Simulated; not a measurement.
## W4AuSi8: single-point calculation

W4AuSi8 (slab, 13 atoms in the cell), computed with DFT PBEsol, scalar-relativistic, plane waves, PAW, no spin polarisation.

The structure derives from an entry of the Crystallography Open Database. It belongs to a series of runs on one base structure; here: Au lifted by +1.20 A from its best place. Figures and captions count atoms from 1; the log counts them from 0 in places.

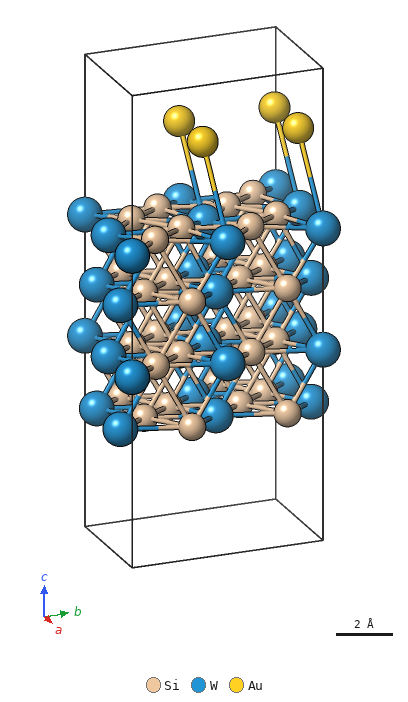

Fig. 1: The structure as given in the input (ball-and-stick view of the 2 × 2 repeat of the cell, with the vacuum cut short, seen slightly off an axis). An atom can appear more than once, as a periodic image.

The input
```yaml
crystal:
  lattice:
    - [4.5290183165, 0.0, 0.0]
    - [-2.2645091583, 3.9078662618, 0.0]
    - [0.0, 0.0, 25.7935274748]
  atoms:
    - { symbol: Si, position: [0.1655010553, 0.3310021106, 0.3295400371] }
    - { symbol: Si, position: [0.8344989447, 0.6689978894, 0.3295400371] }
    - { symbol: W, position: [0.5, 0.0, 0.3295400371] }
    - { symbol: Si, position: [0.6655010553, 0.3310021106, 0.417333735] }
    - { symbol: Si, position: [0.3344989447, 0.6689978894, 0.417333735] }
    - { symbol: W, position: [0.0, 0.0, 0.417333735] }
    - { symbol: Si, position: [0.166012576, 0.3320251519, 0.5057372137] }
    - { symbol: Si, position: [0.833987424, 0.6679748481, 0.5057372137] }
    - { symbol: W, position: [0.5, 0.0, 0.5038736388] }
    - { symbol: Si, position: [0.6614332966, 0.3228665932, 0.5945089737] }
    - { symbol: Si, position: [0.3385667034, 0.6771334068, 0.5945089737] }
    - { symbol: W, position: [0.0, 0.0, 0.5880120847] }
    - { symbol: Au, position: [0.6614332966, 0.8228665932, 0.7229589067] }
basis:
  ecutwfc: 420
kpoints:
  mp_grid: { grid: [7, 7, 1] }
hamiltonian:
  xc: pbesol
scf:
  occupations: { method: gaussian, width: 0.1 }
output:
  forces: true
  stress: true
  eigenvalues: true
  write_density: true
  write_potential: true
  elf: true
  volumetric_format: npy
efield:
  axis: 3
  dipole_correction: true
  ramp_width: 0.04
```

Hardware: 2 threads of Arm Neoverse V2, 24 GiB of memory available, shared host.

Command:
```bash
dft run input.yaml --threads 2 --pin off --max-ram 5120MiB --backend cpu --events-out ev --progress --plain --runs-dir out
```

The program's output
```
Engine: dft, aarch64-unknown-linux-gnu
Pseudopotentials: kind: paw
Pseudopotential: Si, paw, valence charge 4, recommended cutoff 420 eV (normal), Si.paw
Pseudopotential: W, paw, valence charge 14, recommended cutoff 420 eV (normal), W.paw
Pseudopotential: Au, paw, valence charge 19, recommended cutoff 420 eV (normal), Au.paw
Functional definition: PBEsol
  exchange = pbesol_x
  correlation = pbesol_c
Crystal: 13 atoms, lattice volume = 456.514 Å³
Basis set: ecut = 420 eV, 8917 PW (Γ), exchange–correlation on 64×64×360 points (8 copies of the dense FFT grid, shifted against one another)
Bands: 67, of which v1, the nominal top of the filled ones, is band 54 counted from 1 (53 counted from 0)
Symmetry: 1 space group operations
Space group: P1 (ITA 1), of the structure as read, at distance tolerance 7.7e-5 Å
k-points: 25 of 49 (time reversal used)
Non-local potential: Si, projectors of the file, l = 0: 2, l = 1: 2, l = 2: 2
Non-local potential: W, projectors of the file, l = 0: 3, l = 1: 2, l = 2: 2, l = 3: 1
Non-local potential: Au, projectors of the file, l = 0: 3, l = 1: 2, l = 2: 2, l = 3: 1
PAW form: soft (Blöchl's): semilocal exchange-correlation on the pseudo side does not see the compensation charge
PAW frozen core: Si, regenerated for the run's functional, and the local potential with it (the file was generated under x = pbe(κ = 0.804, μ = 0.2195149727645171), c = pbe(β = 0.06672455060314922))
PAW frozen core: W, regenerated for the run's functional, and the local potential with it (the file was generated under x = pbe(κ = 0.804, μ = 0.2195149727645171), c = pbe(β = 0.06672455060314922))
PAW frozen core: Au, regenerated for the run's functional, and the local potential with it (the file was generated under x = pbe(κ = 0.804, μ = 0.2195149727645171), c = pbe(β = 0.06672455060314922))
PAW one-centre angular grid: Si, 110 points (default); XC on 64 Gauss nodes
PAW one-centre angular grid: W, 590 points (default); XC on 64 Gauss nodes
PAW one-centre angular grid: Au, 590 points (default); XC on 64 Gauss nodes
Initial density: superposition of atomic densities (neutral atoms: chi_scale 0, normalization atom), corrected by the library's trained network
Initial wavefunctions: pseudopotential atomic-orbital guess
Functional: x = pbesol(κ = 0.804, μ = 0.12345679012345678), c = pbesol(β = 0.046)
SCF iter   1: F=—  HF=-59002.583858 eV  |F-HF|=—  |Δ(HF+E_count)|=         —  Δρ=6.62e-3  dr2=1.55e0  ethr=1.77e-3  p=-0.081 e·Å  D=-3.21e-2 V/Å  ΔV_dip=0.83 eV  dr2_dipole=4.93e-1  V_vac-E_F(+/−)=5.27/4.44 eV  ⟨swp⟩=10.8  Hψ=10004  notcnv=0  defer=1
efield: sawtooth ramp at fractional position 0.0062 (placed from the atoms, in the widest stretch of the axis that holds none; the zero of the levels goes with the place), width 0.0400; the density the first Hamiltonian is built on has a dipole p = -0.081 e·Å; the dipole correction subtracts the counter field D = -3.21e-2 V/Å, which shifts the + side's vacuum level by +0.83 eV against the − side's; the planar-averaged density in the ramp window peaks in size at 9.3e-5 e/Å³
preconditioner: auto → LDOS  [metal: Δε(μ)=0.014 eV  Ē_g=6.455 eV  σ=0.100 eV  W_gap=0.08  n_scr=82 (ndim 8)  ℏωp=14.2 eV  f_vac=0.482  D(μ)=5.90/eV (n_scr^D=12)  β→1.0]
SCF iter   2: F=—  HF=-59002.502611 eV  |F-HF|=—  |Δ(HF+E_count)|=   8.12e-2  Δρ=4.27e-3  dr2=8.97e-1  ethr=1.45e-3  p=-0.135 e·Å  D=-5.36e-2 V/Å  ΔV_dip=1.38 eV  dr2_dipole=9.49e-2  V_vac-E_F(+/−)=5.54/4.16 eV  ⟨swp⟩=3.0  Hψ=2766  notcnv=0  defer=162
SCF iter   3: F=—  HF=-59002.447868 eV  |F-HF|=—  |Δ(HF+E_count)|=   5.47e-2  Δρ=7.59e-4  dr2=7.01e-3  ethr=8.38e-4  p=-0.115 e·Å  D=-4.55e-2 V/Å  ΔV_dip=1.17 eV  dr2_dipole=2.65e-3  V_vac-E_F(+/−)=5.51/4.33 eV  ⟨swp⟩=2.0  Hψ=2052  notcnv=0  defer=162
SCF iter   4: F=—  HF=-59002.450854 eV  |F-HF|=—  |Δ(HF+E_count)|=   2.99e-3  Δρ=3.17e-4  dr2=1.51e-3  ethr=6.55e-6  p=-0.121 e·Å  D=-4.78e-2 V/Å  ΔV_dip=1.23 eV  dr2_dipole=5.43e-7  V_vac-E_F(+/−)=5.53/4.30 eV  ⟨swp⟩=3.3  Hψ=3055  notcnv=0  defer=162
SCF iter   5: F=—  HF=-59002.450735 eV  |F-HF|=—  |Δ(HF+E_count)|=   1.18e-4  Δρ=1.49e-4  dr2=5.74e-4  ethr=1.41e-6  p=-0.123 e·Å  D=-4.86e-2 V/Å  ΔV_dip=1.25 eV  dr2_dipole=8.97e-5  V_vac-E_F(+/−)=5.54/4.28 eV  ⟨swp⟩=2.1  Hψ=2343  notcnv=0  defer=162
SCF iter   6: F=—  HF=-59002.450715 eV  |F-HF|=—  |Δ(HF+E_count)|=   2.00e-5  Δρ=7.95e-5  dr2=9.75e-5  ethr=5.36e-7  p=-0.124 e·Å  D=-4.90e-2 V/Å  ΔV_dip=1.26 eV  dr2_dipole=5.19e-6  V_vac-E_F(+/−)=5.54/4.28 eV  ⟨swp⟩=2.0  Hψ=2279  notcnv=0  defer=162
SCF iter   7: F=—  HF=-59002.450969 eV  |F-HF|=—  |Δ(HF+E_count)|=   2.54e-4  Δρ=2.63e-5  dr2=1.32e-5  ethr=9.11e-8  p=-0.124 e·Å  D=-4.92e-2 V/Å  ΔV_dip=1.27 eV  dr2_dipole=1.50e-6  V_vac-E_F(+/−)=5.54/4.27 eV  ⟨swp⟩=3.0  Hψ=3120  notcnv=0  defer=159
SCF iter   8: F=—  HF=-59002.450969 eV  |F-HF|=—  |Δ(HF+E_count)|=   2.35e-7  Δρ=8.55e-6  dr2=1.11e-6  ethr=1.24e-8  p=-0.124 e·Å  D=-4.93e-2 V/Å  ΔV_dip=1.27 eV  dr2_dipole=3.19e-8  V_vac-E_F(+/−)=5.54/4.27 eV  ⟨swp⟩=2.1  Hψ=2259  notcnv=0  defer=159
SCF iter   9: F=-59002.450970 eV  HF=-59002.450970 eV  |F-HF|=2.13e-8  |Δ(HF+E_count)|=   7.14e-7  Δρ=3.14e-6  dr2=8.48e-8  ethr=9.35e-11  p=-0.124 e·Å  D=-4.93e-2 V/Å  ΔV_dip=1.27 eV  dr2_dipole=1.94e-9  V_vac-E_F(+/−)=5.54/4.27 eV  ⟨swp⟩=26.2  Hψ=18543  notcnv=0
SCF 1 converged in 9 iterations: F = -59002.450970 eV  dr2 = 8.48e-8
  greatest PAW one-centre occupation: 1.001 electrons in one spin orbital (limit 2), on the Au atom at site 12 (counted from 0), in its partial waves of l = 0
WARN: The output density's exchange-correlation potential varies sharply where the density is thin. Do not read a vacuum level from v_tot or v_xc, or from such a field of the output density. On a cell that repeats whose density bears no net charge and no dipole along the vacuum's axis use v_es (v_loc + v_h of the components); under efield.dipole_correction with no amplitude use v_es + v_field, which holds any external_charges[].barrier, or the levels of the report's work_function block, which leave it out; under a non-zero efield.amplitude the vacuum is tilted and has no level; on a cell that repeats and bears such a dipole with no correction it is tilted too, and efield.dipole_correction with no amplitude gives each side of its ramp a level where efield: is served; in a cell that repeats whose density bears a net charge (total_charge, or a fill off its count) it is curved and has none; of a slab under crystal.periodic whose density bears no net charge use v_es, which has a level on each side, short of where the two are joined; of another it falls or rises all the way out and has none; of a slab beside external_charges read slab_vacuum_level instead, which it has where they leave it neutral. The grid or the basis barely resolves most such structure, and the values can differ between equally converged runs; as a rule a tighter scf.convergence.dr2_threshold does not remove it. Where the density itself ripples (under the LDA too) a higher basis.ecutwfc lessens it. The files hold the spikes' plane waves up to the density's cutoff. Files: v_tot_of_output_density and the like, and their columns of v_z.tsv (output.write_potential); v_xc_of_output_density and the like, and their columns of v_comp_z.tsv (output.write_potential_components). Measured: with its Gaussian average of σ = 0.25 Å subtracted twice, the exchange-correlation potential is over 0.1 eV at 15 of the grid points where the equally averaged density (valence and model cores) is under 1e-3 e/Å³, and 0.172 eV at the most among them, at an averaged density of 8.8e-9 e/Å³. The input density's (outcome.potential() and, of a run that writes arrays, v_tot and v_xc) is over 0.1 eV, so measured, at 99 points of its own thin density, 0.142 eV at the most. See output.write_potential in the manual, Limitations
SCF converged after 9 iterations
Free energy (F): -59002.450970 eV
Harris-Foulkes:  -59002.450970 eV  (|F-HF|=2.13e-8)
Internal energy: -59002.409154 eV  (E = F + TS)
E sigma→0 (E₀):  -59002.430062 eV
Entropy (-TS):   -0.041816 eV (-3.217 meV/atom)
Fermi energy:    3.473630 eV
Dipole field:    D = -0.049353 V/Å  (p = -0.124511 e·Å, saw-weighted, corrected)
Work function:   Φ+ = 5.5399 eV   Φ− = 4.2670 eV
Levels:          The Fermi level and band energies are counted from a zero that moves with the ramp; work functions are not
--- Per-component energies (eV) ---
  E_band       = -1922.070515
  E_kinetic    = 2757.691098
  E_local      = -80056.734495  (includes V_loc(G=0)·N_el)
  E_nonlocal   = 295.450693
  E_hartree    = 38797.424639
  E_xc         = -1731.525389
  E_vxc        = -1612.358669  (∫ρ·V_xc dr)
  E_paw        = -47304.722267  (= ΣΔE_a)
  E_vpaw       = -898.326811  (= ΣTr[D̂ρ^β])
  E_aug_tail   = 0.001155  (compensation charges beyond the density's cutoff)
  E_efield     = 0.003073  (sawtooth field / dipole correction)
  E_vefield    = -2.607163  (∫n·V_field dr)
  E_ewald      = 28238.553206
  E_core_change = 1.449133  (= ΣΔE_core)
  E_smearing   = -0.041816  (= −TS)
  E_closure    = 0.000000  (closes the sum)
  Σ components = -59002.450970   (vs F -59002.450970, Δ=0.00e0)
--- Forces (eV/Å), atoms counted from 1 ---
  atom   1  Si     0.00189041    -0.25279594    -0.44276055
  atom   2  Si    -0.00026259     0.25970488    -0.42326500
  atom   3  W     -0.00483544     0.00102082     1.91551210
  atom   4  Si     0.00088461    -0.16415490    -0.48209520
  atom   5  Si     0.00086783     0.17322524    -0.49347761
  atom   6  W      0.01302829    -0.01109728    -0.06488168
  atom   7  Si    -0.01106849     0.05511786    -0.06978747
  atom   8  Si     0.01127794    -0.03311539     0.00510562
  atom   9  W     -0.01554428     0.00603589    -0.20816832
  atom  10  Si    -0.09822115     0.08633275     0.17981683
  atom  11  Si    -0.00816965    -0.03112298     0.44968508
  atom  12  W     -0.10035246    -0.20797278     1.03969031
  atom  13  Au     0.21050560     0.11882602    -1.40546475
  max |Σ_I F_I| component: 9.06e-5 eV/Å
--- Stress (GPa, compression-positive) ---
       -3.218383      -0.139050       0.247244
       -0.139050      -1.640649       0.112001
        0.247244       0.112001      -2.321391
  P = ⅓ Tr σ = -2.3935 GPa (-23.935 kbar)
--- Band table (eV; the first three rows and the last of 25) ---
  k-point 0: bands = ["-99.4228", "-70.0324", "-69.9730", "-69.9466", "-69.7341", "-50.9314", "-50.8430", "-50.8211", "-34.4540", "-34.4493", "-34.3725", "-34.3392", "-34.3354", "-34.3059", "-34.2727", "-34.2275", "-34.1540", "-34.1442", "-34.0289", "-33.9828", "-9.8704", "-8.6935", "-7.1345", "-5.9470", "-2.9390", "-2.7439", "-2.2212", "-2.0640", "-1.9927", "-1.6385", "-1.5472", "-1.3756", "-0.7301", "-0.6812", "-0.6441", "0.0205", "0.5180", "0.5825", "0.7130", "1.0437", "1.1609", "1.2797", "1.5669", "1.6823", "1.8519", "1.9897", "2.0553", "2.0613", "2.0839", "2.1313", "3.1314", "3.7821", "3.8755", "4.0708", "4.0989", "4.1763", "4.2240", "4.2574", "6.6349", "6.7939", "6.9435", "7.2628", "7.3107", "7.3243", "7.4201", "7.6407", "7.7944"]
  k-point 1: bands = ["-99.4228", "-70.0324", "-69.9730", "-69.9465", "-69.7341", "-50.9314", "-50.8431", "-50.8211", "-34.4545", "-34.4489", "-34.3724", "-34.3398", "-34.3372", "-34.3060", "-34.2741", "-34.2278", "-34.1555", "-34.1442", "-34.0292", "-33.9844", "-9.6417", "-8.4802", "-6.9391", "-5.8055", "-3.6144", "-3.2230", "-2.9080", "-2.7964", "-2.5204", "-1.8792", "-1.1307", "-0.6264", "-0.4395", "-0.1141", "0.2585", "0.5932", "0.6309", "0.6997", "0.9488", "1.0192", "1.0800", "1.1408", "1.4237", "1.5710", "1.8905", "2.0023", "2.0349", "2.0761", "2.0978", "2.3326", "3.2207", "3.3751", "3.4324", "3.6563", "3.7162", "3.8320", "3.8681", "4.3676", "5.6464", "6.4926", "6.5569", "6.7074", "7.0571", "7.0900", "7.2377", "7.4869", "7.7488"]
  k-point 2: bands = ["-99.4228", "-70.0324", "-69.9730", "-69.9465", "-69.7340", "-50.9314", "-50.8431", "-50.8212", "-34.4555", "-34.4481", "-34.3721", "-34.3429", "-34.3396", "-34.3061", "-34.2772", "-34.2286", "-34.1589", "-34.1442", "-34.0300", "-33.9877", "-8.9826", "-7.8717", "-6.3906", "-5.5223", "-5.0237", "-4.3072", "-3.8838", "-3.3178", "-2.4224", "-1.6034", "-1.4805", "-0.5471", "-0.1701", "-0.1111", "0.3023", "0.7842", "0.8435", "1.1795", "1.2340", "1.3375", "1.4457", "1.4815", "1.4895", "1.7565", "1.9454", "1.9777", "2.0064", "2.1389", "2.1739", "2.4700", "2.6136", "3.0169", "3.0947", "3.2181", "3.5431", "4.2529", "4.4567", "4.6383", "4.8089", "5.2705", "5.6980", "6.0018", "6.3706", "6.4638", "7.3566", "7.6829", "7.8618"]
  k-point 24: bands = ["-99.4228", "-70.0319", "-69.9732", "-69.9467", "-69.7341", "-50.9314", "-50.8432", "-50.8212", "-34.4877", "-34.4581", "-34.3741", "-34.3379", "-34.3355", "-34.3019", "-34.2771", "-34.2217", "-34.1574", "-34.1340", "-34.0285", "-33.9861", "-8.4013", "-7.2597", "-6.1430", "-5.7526", "-5.2451", "-4.9464", "-3.9331", "-2.6621", "-2.6154", "-2.5679", "-1.3112", "-1.2460", "-0.5509", "-0.4092", "0.1444", "0.1984", "0.7932", "0.8265", "1.0977", "1.2780", "1.3198", "1.3906", "1.6503", "1.6929", "1.8886", "2.0141", "2.0389", "2.1085", "2.2026", "2.4978", "2.6885", "3.0546", "3.1178", "3.2022", "3.9120", "4.4485", "5.2784", "5.3505", "5.5545", "6.1600", "6.2574", "6.6444", "6.7538", "7.1669", "7.2651", "7.3357", "7.4907"]
```

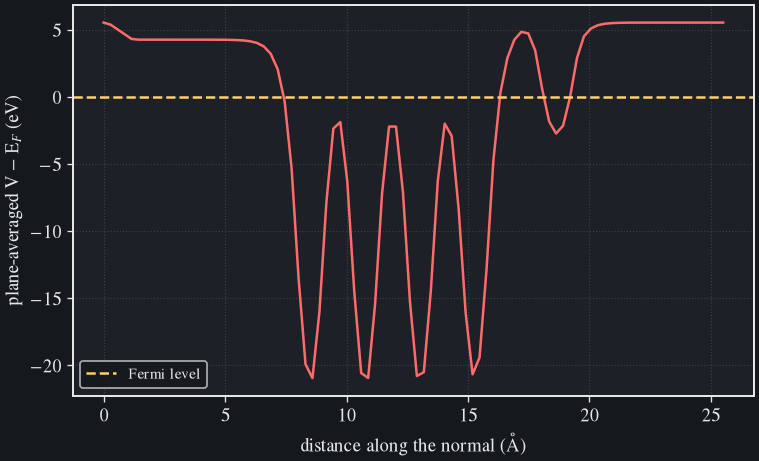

Fig. 2: Plane average of the electrostatic potential energy of an electron across the cell, from the Fermi level. The vacuum level lies 5.54 eV above the Fermi level on the upper side and 4.27 eV on the lower.

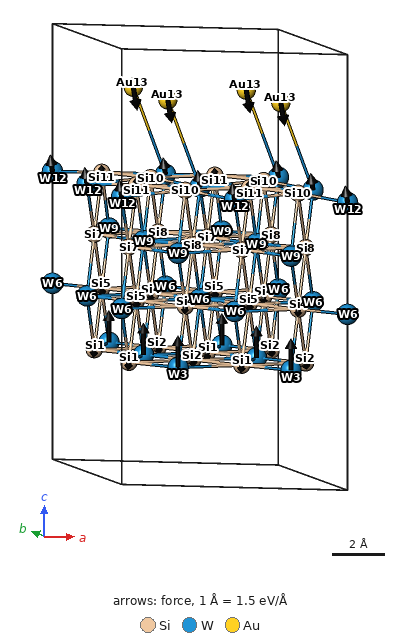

Fig. 3: Forces on the atoms as black arrows (ball-and-stick view of the 2 × 2 repeat of the cell, with the vacuum cut short, seen slightly off an axis; atoms are numbered from 1 in the order of the input); the smallest are left out. The largest act on W3 (1.92 eV/Å); Au13 (1.43 eV/Å); W12 (1.07 eV/Å). The geometry is not a stationary point of this energy.

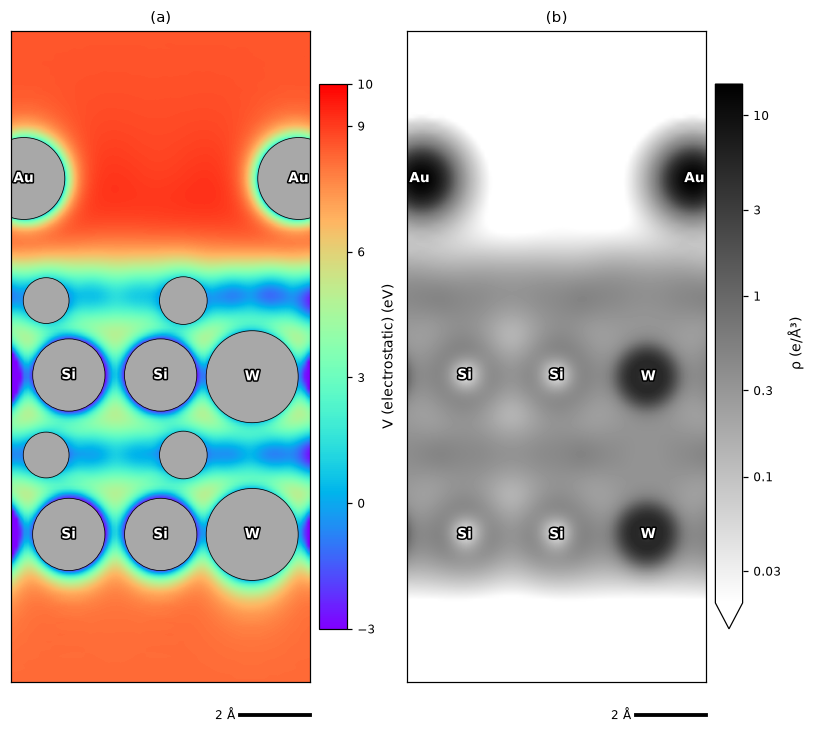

Fig. 4: (a) electrostatic potential energy of an electron; (b) valence charge density (pseudo) on the (110) plane of the calculation cell, a cut from vacuum to vacuum. Grey discs, where drawn, cover atomic cores. The section cuts through Si, W and Au sites. Si–W (2.61 Å): ρ is about 0.44 e/Å³ halfway. Si–Si (2.62 Å): the density is about 0.33 e/Å³ at the midpoint, a local maximum along the line. The density dies away to nearly zero in the vacuum. Core electrons are frozen (PAW), so the fields are smoothed inside the atomic spheres.

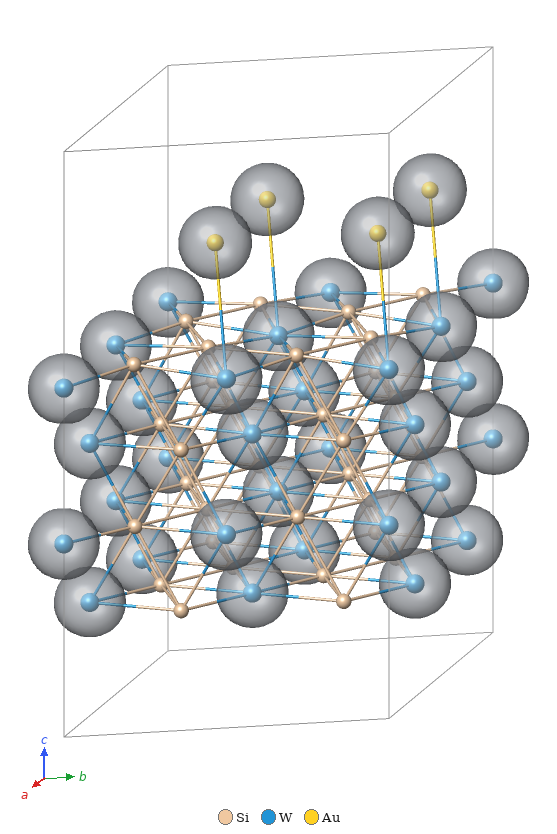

Fig. 5: Isosurface of the valence charge density (pseudo) at 0.8 e/Å³ (grey), seen slightly off an axis. Sticks mark near contacts. At this value the density breaks into separate islands; it holds about 50 % of the electrons treated as valence (semicore included). It is pinched off along the Si–W (2.49 Å), Si–Si (2.52 Å), W–Au (3.73 Å) and Si–W (2.58 Å) contacts. On the grid the lowest density along these lines, outside the cores, is 0.5 e/Å³ (Si–W, 2.49 Å), 0.36 e/Å³ (Si–Si, 2.52 Å), 0.08 e/Å³ (W–Au, 3.73 Å) and 0.44 e/Å³ (Si–W, 2.58 Å).

Summary

| quantity | value |
| --- | --- |
| outcome | converged |
| electrons treated | 107 |
| free energy | −59002.4510 eV |
| work function, top face | 5.54 eV |
| work function, bottom face | 4.27 eV |
| Fermi energy | 3.474 eV |
| gap on the k-point mesh | none (metallic) |
| work function (upper face) | 5.54 eV |
| largest force (length of the vector) | 1.916 eV/Å |
| wall time | 58 s (CPU time 1.9 min) |
| peak memory | 1 GiB |

Notes

The program warns: the exchange-correlation potential is rough where the density is thin. Spin–orbit coupling is left out, which matters for Au and W.
